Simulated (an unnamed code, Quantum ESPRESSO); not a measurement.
# Mode couplings of MnPd (Pm-3m) in a second program, part 2 of 5

Each step names its level of theory.

So far. Step 2 (Relaxing cell and atoms): The largest force is now zero by symmetry and the largest stress component 0.0072 GPa. Step 3 (Ground state with pw.x): With these potentials, mesh and smearing the cell is at 0.26 GPa. The relaxed cell has a = 3.070 Å (conventional setting).

## 4. Phonons and couplings with ph.x: Fermi–Dirac smearing of 0.1 eV

Level of this step: DFT PBEsol, scalar-relativistic, plane waves, GBRV ultrasoft pseudopotentials (Quantum ESPRESSO).

ph.x gives each mode's frequency and linewidth; λ of a mode follows from Gaussian double-delta sums over the k mesh, here at four widths.

ph.in reads:

```
phonons and couplings
&INPUTPH
  prefix          = 'x'
  outdir          = './tmp'
  tr2_ph          = 1.0d-15
  fildyn          = 'x.dyn'
  fildvscf        = 'dvscf'
  ldisp           = .true.
  nq1             = 2
  nq2             = 2
  nq3             = 2
  electron_phonon = 'simple'
  el_ph_ngauss    = 0
  el_ph_sigma     = 0.00734986
  el_ph_nsigma    = 4
  alpha_mix(1)    = 0.5
  amass(1)        = 54.938
  amass(2)        = 106.42
/
```

The run is started by

```console
$ OMP_NUM_THREADS=1 mpirun -n 4 ph.x -nk 4 -in ph.in > ph.x.log
```

The program printed:

```text
[banner, memory and clock lines left out]
Program PHONON v.7.5

     ./tmp/x.save/

     IMPORTANT: XC functional enforced from input :
     Exchange-correlation= PBESOL
                           (   1   4  10   8   0   0   0)
     Any further DFT definition will be discarded
     Please, verify this is what you really want

     G-vector sticks info

     Check: negative core charge=   -0.000023

     negative rho (up, down):  3.703E-02 3.675E-02
     Reading collected, re-writing distributed wavefunctions in ./tmp/

     Dynamical matrices for ( 2, 2, 2)  uniform grid of q-points
     (   4 q-points):
       N         xq(1)         xq(2)         xq(3)
       1   0.000000000   0.000000000   0.000000000
       2   0.000000000   0.000000000  -0.500000000
       3   0.000000000  -0.500000000  -0.500000000
       4  -0.500000000  -0.500000000  -0.500000000

     Number and degeneracy of irreps per q-point
       N         xq(1)         xq(2)         xq(3)   N irreps
       1   0.000000000   0.000000000   0.000000000       2
        3   3
       2   0.000000000   0.000000000  -0.500000000       4
        1   2   1   2
       3   0.000000000  -0.500000000  -0.500000000       4
        1   1   2   2
       4  -0.500000000  -0.500000000  -0.500000000       2
        3   3

     Saving dvscf to file. Distribute only q points, not irreducible representations.

     Calculation of q =    0.0000000   0.0000000   0.0000000

     phonons and couplings

     bravais-lattice index     =            1
     lattice parameter (alat)  =       5.8021  a.u.
     unit-cell volume          =     195.3236 (a.u.)^3
     number of atoms/cell      =            2
     number of atomic types    =            2
     kinetic-energy cut-off    =      52.0000  Ry
     charge density cut-off    =     416.0000  Ry
     convergence threshold     =      1.0E-15
     beta                      =       0.5000
     number of iterations used =            4
     Exchange-correlation= PBESOL
                           (   1   4  10   8   0   0   0)

     celldm(1)=    5.80210  celldm(2)=    0.00000  celldm(3)=    0.00000
     celldm(4)=    0.00000  celldm(5)=    0.00000  celldm(6)=    0.00000

     crystal axes: (cart. coord. in units of alat)
               a(1) = (  1.0000  0.0000  0.0000 )
               a(2) = (  0.0000  1.0000  0.0000 )
               a(3) = (  0.0000  0.0000  1.0000 )

     reciprocal axes: (cart. coord. in units 2 pi/alat)
               b(1) = (  1.0000  0.0000  0.0000 )
               b(2) = (  0.0000  1.0000  0.0000 )
               b(3) = (  0.0000  0.0000  1.0000 )

     Atoms inside the unit cell:

     Cartesian axes

     site n.  atom      mass           positions (alat units)
        1  Mn     54.9380   tau(    1) = (    0.00000    0.00000    0.00000  )
        2  Pd    106.4200   tau(    2) = (    0.50000    0.50000    0.50000  )

     Computing dynamical matrix for
                    q = (   0.0000000   0.0000000   0.0000000 )

     49 Sym.Ops. (with q -> -q+G )

     G cutoff =  354.7345  (  28017 G-vectors)     FFT grid: ( 40, 40, 40)
     G cutoff =  177.3672  (   9843 G-vectors)  smooth grid: ( 27, 27, 27)

     number of k points=    40  Fermi-Dirac smearing, width (Ry)=  0.0073

     PseudoPot. # 1 for Mn read from file:
     ./pseudo/Mn.upf
     Pseudo is Ultrasoft + core correction, Zval = 15.0
     Using radial grid of  859 points,  6 beta functions with:
                l(1) =   0
                l(2) =   0
                l(3) =   1
                l(4) =   1
                l(5) =   2
                l(6) =   2
     Q(r) pseudized with  8 coefficients,  rinner =    0.950   0.950   0.950
                                                       0.950   0.950

     PseudoPot. # 2 for Pd read from file:
     ./pseudo/Pd.upf
     Pseudo is Ultrasoft + core correction, Zval = 16.0
     Using radial grid of  887 points,  6 beta functions with:
                l(1) =   0
                l(2) =   0
                l(3) =   1
                l(4) =   1
                l(5) =   2
                l(6) =   2
     Q(r) pseudized with  8 coefficients,  rinner =    1.130   1.130   1.130
                                                       1.130   1.130

     Mode symmetry, O_h (m-3m)  point group:

     Atomic displacements:
     There are    2 irreducible representations

     Representation     1      3 modes -  To be done

     Representation     2      3 modes -  To be done

     Alpha used in Ewald sum =   2.8000

     negative rho (up, down):  3.703E-02 3.675E-02

     Representation #   1 modes #   1   2   3

     Self-consistent Calculation

     Pert. #  1: Fermi energy shift (Ry) =     0.0000E+00     0.0000E+00
     Pert. #  2: Fermi energy shift (Ry) =     0.0000E+00     0.0000E+00
     Pert. #  3: Fermi energy shift (Ry) =     0.0000E+00     0.0000E+00

      thresh= 1.000E-02 alpha_mix =  0.500 |ddv_scf|^2 =  2.874E-06

     Pert. #  1: Fermi energy shift (Ry) =     0.0000E+00     0.0000E+00
     Pert. #  2: Fermi energy shift (Ry) =     0.0000E+00     0.0000E+00
     Pert. #  3: Fermi energy shift (Ry) =     0.0000E+00     0.0000E+00

      thresh= 1.695E-04 alpha_mix =  0.500 |ddv_scf|^2 =  2.670E-08

     Pert. #  1: Fermi energy shift (Ry) =     0.0000E+00     0.0000E+00
     Pert. #  2: Fermi energy shift (Ry) =     0.0000E+00     0.0000E+00
     Pert. #  3: Fermi energy shift (Ry) =     0.0000E+00     0.0000E+00

      thresh= 1.634E-05 alpha_mix =  0.500 |ddv_scf|^2 =  2.531E-09

     Pert. #  1: Fermi energy shift (Ry) =     0.0000E+00     0.0000E+00
     Pert. #  2: Fermi energy shift (Ry) =     0.0000E+00     0.0000E+00
     Pert. #  3: Fermi energy shift (Ry) =     0.0000E+00     0.0000E+00

      thresh= 5.031E-06 alpha_mix =  0.500 |ddv_scf|^2 =  4.764E-11

     Pert. #  1: Fermi energy shift (Ry) =     0.0000E+00     0.0000E+00
     Pert. #  2: Fermi energy shift (Ry) =     0.0000E+00     0.0000E+00
     Pert. #  3: Fermi energy shift (Ry) =     0.0000E+00     0.0000E+00

      thresh= 6.902E-07 alpha_mix =  0.500 |ddv_scf|^2 =  7.977E-13

     Pert. #  1: Fermi energy shift (Ry) =     0.0000E+00     0.0000E+00
[...]
thresh= 8.931E-08 alpha_mix =  0.500 |ddv_scf|^2 =  4.467E-14

[...]
thresh= 2.113E-08 alpha_mix =  0.500 |ddv_scf|^2 =  9.648E-15

[...]
thresh= 9.823E-09 alpha_mix =  0.500 |ddv_scf|^2 =  3.865E-16

     End of self-consistent calculation

     Convergence has been achieved

     Representation #   2 modes #   4   5   6

     Self-consistent Calculation

[...]
thresh= 1.000E-02 alpha_mix =  0.500 |ddv_scf|^2 =  3.516E-06

[...]
k = 0.1667 0.1667 0.3333 (  1235 PWs)   bands (ev):

[...]
k = 0.1667 0.1667-0.5000 (  1250 PWs)   bands (ev):

[...]
k = 0.1667 0.3333 0.3333 (  1237 PWs)   bands (ev):

[...]
k =-0.3333-0.1667-0.1667 (  1235 PWs)   bands (ev):

[...]
k = 0.1667 0.3333-0.5000 (  1230 PWs)   bands (ev):

[...]
k =-0.3333-0.1667-1.0000 (  1231 PWs)   bands (ev):

[...]
k = 0.1667-0.5000-0.5000 (  1232 PWs)   bands (ev):

[...]
k =-0.3333-1.0000-1.0000 (  1233 PWs)   bands (ev):

[...]
k = 0.3333 0.3333 0.3333 (  1229 PWs)   bands (ev):

[...]
k =-0.1667-0.1667-0.1667 (  1244 PWs)   bands (ev):

[...]
k = 0.3333 0.3333-0.5000 (  1232 PWs)   bands (ev):

[...]
31.6405  42.5784

          k =-0.1667-0.1667-1.0000 (  1253 PWs)   bands (ev):

[...]
36.6242  38.0260

          k = 0.3333-0.5000-0.5000 (  1244 PWs)   bands (ev):

[...]
28.8478  44.2657

          k =-0.1667-1.0000-1.0000 (  1253 PWs)   bands (ev):

[...]
12.6907  12.7843  14.7452  14.7452  14.9675  18.2955  18.6162  19.2461
    19.2461  19.5981  23.6855  26.9888  26.9888  33.0434  33.5375  36.3778
    37.2128  37.5800

          k =-0.5000-0.5000-0.5000 (  1208 PWs)   bands (ev):

   -59.2878 -33.0241 -33.0241 -33.0241 -28.2753 -28.2753 -28.2753  12.9606
    12.9606  12.9606  16.1163  16.1163  16.4327  16.4327  16.4327  19.9446
    19.9446  25.9093  25.9343  25.9343  25.9343  26.1384  26.1384  26.1384
    26.2712  48.8699

          k =-1.0000-1.0000-1.0000 (  1237 PWs)   bands (ev):

   -59.2984 -32.9726 -32.9726 -32.9726 -28.2286 -28.2286 -28.2286   9.5611
    12.5152  12.5152  14.8741  14.8741  14.8741  18.5582  18.5582  19.7316
    19.7316  19.7316  25.7994  25.7994  25.7994  33.1239  33.1239  34.9185
    37.3440  37.3440

     the Fermi energy is    17.2108 ev

     Writing config to output data dir ./tmp/_ph0/x.q_4/x.save/ :
     XML data file

     phonons and couplings

     bravais-lattice index     =            1
     lattice parameter (alat)  =       5.8021  a.u.
     unit-cell volume          =     195.3236 (a.u.)^3
     number of atoms/cell      =            2
     number of atomic types    =            2
     kinetic-energy cut-off    =      52.0000  Ry
     charge density cut-off    =     416.0000  Ry
     convergence threshold     =      1.0E-15
     beta                      =       0.5000
     number of iterations used =            4
     Exchange-correlation= PBESOL
                           (   1   4  10   8   0   0   0)

     celldm(1)=    5.80210  celldm(2)=    0.00000  celldm(3)=    0.00000
     celldm(4)=    0.00000  celldm(5)=    0.00000  celldm(6)=    0.00000

     crystal axes: (cart. coord. in units of alat)
               a(1) = (  1.0000  0.0000  0.0000 )
               a(2) = (  0.0000  1.0000  0.0000 )
               a(3) = (  0.0000  0.0000  1.0000 )

     reciprocal axes: (cart. coord. in units 2 pi/alat)
               b(1) = (  1.0000  0.0000  0.0000 )
               b(2) = (  0.0000  1.0000  0.0000 )
               b(3) = (  0.0000  0.0000  1.0000 )

     Atoms inside the unit cell:

     Cartesian axes

     site n.  atom      mass           positions (alat units)
        1  Mn     54.9380   tau(    1) = (    0.00000    0.00000    0.00000  )
        2  Pd    106.4200   tau(    2) = (    0.50000    0.50000    0.50000  )

     Computing dynamical matrix for
                    q = (  -0.5000000  -0.5000000  -0.5000000 )

     49 Sym.Ops. (with q -> -q+G )

     G cutoff =  354.7345  (  28017 G-vectors)     FFT grid: ( 40, 40, 40)
     G cutoff =  177.3672  (   9843 G-vectors)  smooth grid: ( 27, 27, 27)

     number of k points=    80  Fermi-Dirac smearing, width (Ry)=  0.0073

     PseudoPot. # 1 for Mn read from file:
     ./pseudo/Mn.upf
     Pseudo is Ultrasoft + core correction, Zval = 15.0
     Using radial grid of  859 points,  6 beta functions with:
[...]
l(5) =   2
                l(6) =   2
     Q(r) pseudized with  8 coefficients,  rinner =    0.950   0.950   0.950
                                                       0.950   0.950

     PseudoPot. # 2 for Pd read from file:
     ./pseudo/Pd.upf
     Pseudo is Ultrasoft + core correction, Zval = 16.0
     Using radial grid of  887 points,  6 beta functions with:
                l(1) =   0
                l(2) =   0
                l(3) =   1
                l(4) =   1
                l(5) =   2
                l(6) =   2
     Q(r) pseudized with  8 coefficients,  rinner =    1.130   1.130   1.130
                                                       1.130   1.130

     Mode symmetry, O_h (m-3m)  point group:

     Atomic displacements:
     There are    2 irreducible representations

     Representation     1      3 modes -  To be done

     Representation     2      3 modes -  To be done

     Alpha used in Ewald sum =   2.8000

     negative rho (up, down):  3.703E-02 3.675E-02

     Representation #   1 modes #   1   2   3

     Self-consistent Calculation

[...]
End of self-consistent calculation

     Convergence has been achieved

     Representation #   2 modes #   4   5   6

     Self-consistent Calculation

      thresh= 1.000E-02 alpha_mix =  0.500 |ddv_scf|^2 =  6.915E-06

      thresh= 2.630E-04 alpha_mix =  0.500 |ddv_scf|^2 =  7.469E-08

      thresh= 2.733E-05 alpha_mix =  0.500 |ddv_scf|^2 =  6.261E-09

      thresh= 7.913E-06 alpha_mix =  0.500 |ddv_scf|^2 =  9.325E-11

      thresh= 9.657E-07 alpha_mix =  0.500 |ddv_scf|^2 =  9.657E-13

      thresh= 9.827E-08 alpha_mix =  0.500 |ddv_scf|^2 =  5.728E-14

      thresh= 2.393E-08 alpha_mix =  0.500 |ddv_scf|^2 =  2.388E-15

      thresh= 4.887E-09 alpha_mix =  0.500 |ddv_scf|^2 =  9.142E-17

     End of self-consistent calculation

     Convergence has been achieved

     Number of q in the star =    1
     List of q in the star:
          1  -0.500000000  -0.500000000  -0.500000000

     Diagonalizing the dynamical matrix

     q = (   -0.500000000  -0.500000000  -0.500000000 )

 **************************************************************************
     freq (    1) =       3.712249 [THz] =     123.827289 [cm-1]
     freq (    2) =       3.712249 [THz] =     123.827289 [cm-1]
     freq (    3) =       3.712249 [THz] =     123.827289 [cm-1]
     freq (    4) =       6.407800 [THz] =     213.741198 [cm-1]
     freq (    5) =       6.407800 [THz] =     213.741198 [cm-1]
     freq (    6) =       6.407800 [THz] =     213.741198 [cm-1]
 **************************************************************************

     Mode symmetry, O_h (m-3m)  point group:

     freq (   1-   3) =        123.8  [cm-1]   --> T_2g G_25' G_5+
     freq (   4-   6) =        213.7  [cm-1]   --> T_1u G_15  G_4-

     Gaussian Broadening:   0.007 Ry, ngauss=   0
     DOS = 15.045583 states/spin/Ry/Unit Cell at Ef= 17.182848 eV
     double delta at Ef =885.683941
[...]
Gaussian Broadening:   0.015 Ry, ngauss=   0
     DOS = 10.729634 states/spin/Ry/Unit Cell at Ef= 17.203290 eV
     double delta at Ef =417.684734
[...]
Gaussian Broadening:   0.022 Ry, ngauss=   0
     DOS =  9.098787 states/spin/Ry/Unit Cell at Ef= 17.222969 eV
     double delta at Ef =285.080905
[...]
lambda(    5)=  0.0261   gamma=    9.31 GHz
     lambda(    6)=  0.0261   gamma=    9.31 GHz

     Gaussian Broadening:   0.029 Ry, ngauss=   0
     DOS =  8.535531 states/spin/Ry/Unit Cell at Ef= 17.242222 eV
     double delta at Ef =241.406058
     lambda(    1)=  0.1589   gamma=   17.84 GHz
     lambda(    2)=  0.1589   gamma=   17.84 GHz
     lambda(    3)=  0.1589   gamma=   17.84 GHz
     lambda(    4)=  0.0318   gamma=   10.63 GHz
     lambda(    5)=  0.0318   gamma=   10.63 GHz
     lambda(    6)=  0.0318   gamma=   10.63 GHz
```

Numbers from this step:

```yaml
highest_frequency_solved_or_plainly_interpolated: 237.5 cm⁻¹
omega_log_against_width: 17.64, 17.61, 17.26, 16.83 meV, at widths 0.1 to 0.4 eV
```

As ph.x prints them, no sum rule imposed; at the zone centre the sum is no linewidth. Double-delta sums:

```csv
q1,q2,q3,star,mode,omega (meV),"lambda_q, sigma 0.1 eV","lambda_q, sigma 0.2 eV","lambda_q, sigma 0.3 eV","lambda_q, sigma 0.4 eV",half width at sigma 0.2 (meV)
0,0,0,1,1,1.537,0,0,0,0,4.14e-4
0,0,0,1,2,1.537,0,0,0,0,4.14e-4
0,0,0,1,3,1.537,0,0,0,0,4.14e-4
0,0,0,1,4,25.84,8.00e-4,0.0164,0.0245,0.0261,0.02713
0,0,0,1,5,25.84,8.00e-4,0.0164,0.0245,0.0261,0.02713
0,0,0,1,6,25.84,8.00e-4,0.0164,0.0245,0.0261,0.02713
0,0,-0.5,3,1,14.93,0.1877,0.0882,0.0704,0.0636,0.04872
0,0,-0.5,3,2,14.93,0.1877,0.0882,0.0704,0.0636,0.04872
0,0,-0.5,3,3,18.95,0.0073,0.014,0.0123,0.0103,0.01245
0,0,-0.5,3,4,22.38,0.2516,0.0875,0.0491,0.0355,0.1085
0,0,-0.5,3,5,22.38,0.2516,0.0875,0.0491,0.0355,0.1085
0,0,-0.5,3,6,29.45,0.0853,0.1308,0.1117,0.0881,0.2811
0,-0.5,-0.5,3,1,9.548,0.0574,0.0534,0.066,0.0739,0.01208
0,-0.5,-0.5,3,2,9.548,0.0574,0.0534,0.066,0.0739,0.01208
0,-0.5,-0.5,3,3,14.46,0.001,0.0158,0.0281,0.0371,0.008189
0,-0.5,-0.5,3,4,21.38,1.00e-4,0.0137,0.024,0.0266,0.01547
0,-0.5,-0.5,3,5,29.35,0.0089,0.0185,0.0241,0.025,0.03941
0,-0.5,-0.5,3,6,29.35,0.0089,0.0185,0.0241,0.025,0.03941
-0.5,-0.5,-0.5,1,1,15.35,0.3618,0.297,0.2106,0.1589,0.1734
-0.5,-0.5,-0.5,1,2,15.35,0.3618,0.297,0.2106,0.1589,0.1734
-0.5,-0.5,-0.5,1,3,15.35,0.3618,0.297,0.2106,0.1589,0.1734
-0.5,-0.5,-0.5,1,4,26.5,0.0246,0.0153,0.0261,0.0318,0.02655
-0.5,-0.5,-0.5,1,5,26.5,0.0246,0.0153,0.0261,0.0318,0.02655
-0.5,-0.5,-0.5,1,6,26.5,0.0246,0.0153,0.0261,0.0318,0.02655
```

Mean over the q mesh without its centre; few wavevectors enter, so none of the widths can be taken as converged. Coupling constant λ, lambda against Gaussian width:

```csv
Gaussian width (eV),"coupling constant λ, lambda"
0.100,0.639
0.200,0.421
0.300,0.357
0.400,0.321
```

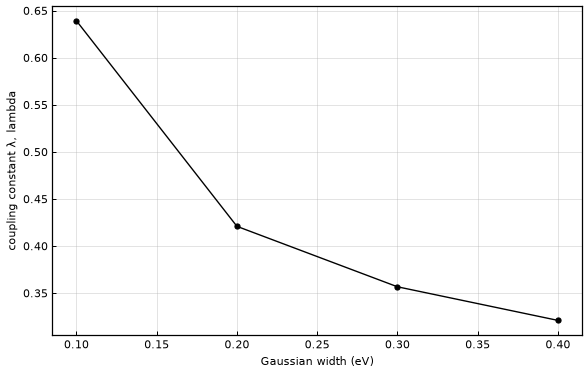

Coupling constant λ, lambda, plotted against Gaussian width.

λ runs from 0.639 at 0.1 eV to 0.321 at 0.4 eV.

(Continued in part 3 of 5.)

[Logs are printed without paths, hosts, clocks, repeated set-up lines and the standing remarks that a program may print on its own settings, such as how far it seeks lower states.]

[Hosts, paths, dates, database ids (printed as entryN), source tags and the programs' standing remarks are cut or masked in the printed files.]
